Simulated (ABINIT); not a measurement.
# Soft modes of Sb

Sb, cubic, space group Im3̄m (No. 229), with a = 3.716 Å. Frequencies computed with LDA in ABINIT by linear response on a 4 × 4 × 4 mesh of wavevectors (a plane-wave cutoff of 980 eV and 16 × 16 × 16 k-points), at the computed lattice constants.

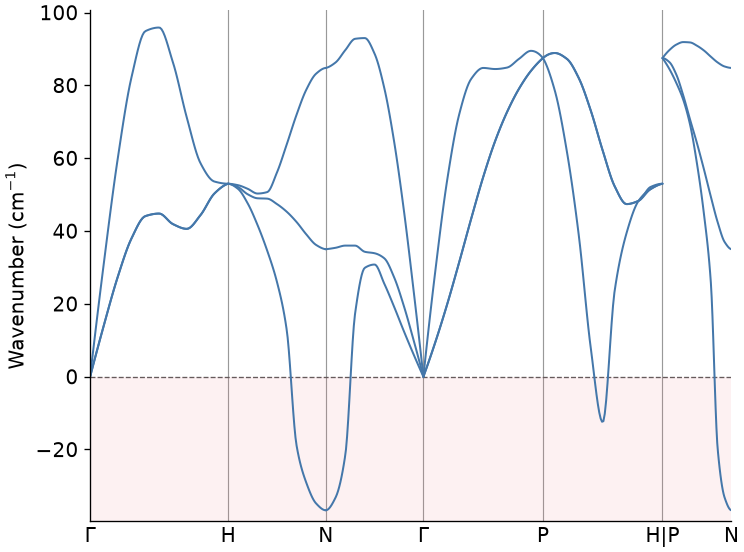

Imaginary frequencies are drawn below zero, as usual. One branch dips below zero; the softest mode has 36.7i cm⁻¹, at N. A static lattice of this kind isn't a minimum of the energy with LDA: displacing the atoms along the softest mode lowers it. Whether the structure survives at higher temperature isn't settled by this: that takes anharmonic calculations.

Sb normally takes another structure (R3̄m).

The underlying crystal structure is not the ambient form of Sb, or its cell was measured under non-ambient conditions.

Wall times in the study that this comes from, which may hold more runs than are used here (ABINIT, LDA, Sb, 1 atom, k-mesh 16×16×16, cutoff 36 Ha), on shared hosts:

| run | q-mesh | hardware | wall time |
| --- | --- | --- | --- |
| single point | – | 4 MPI ranks of Arm Neoverse V2 | 26 s |
| phonons by linear response | 4×4×4 | 4 MPI ranks of Arm Neoverse V2 | 1.6 h |
| phonon dispersion | 4×4×4 | 1 thread of Arm Neoverse V2 | 0.54 s |

Each time is that of one step. Some steps read the files of earlier runs, which need not all be listed here.
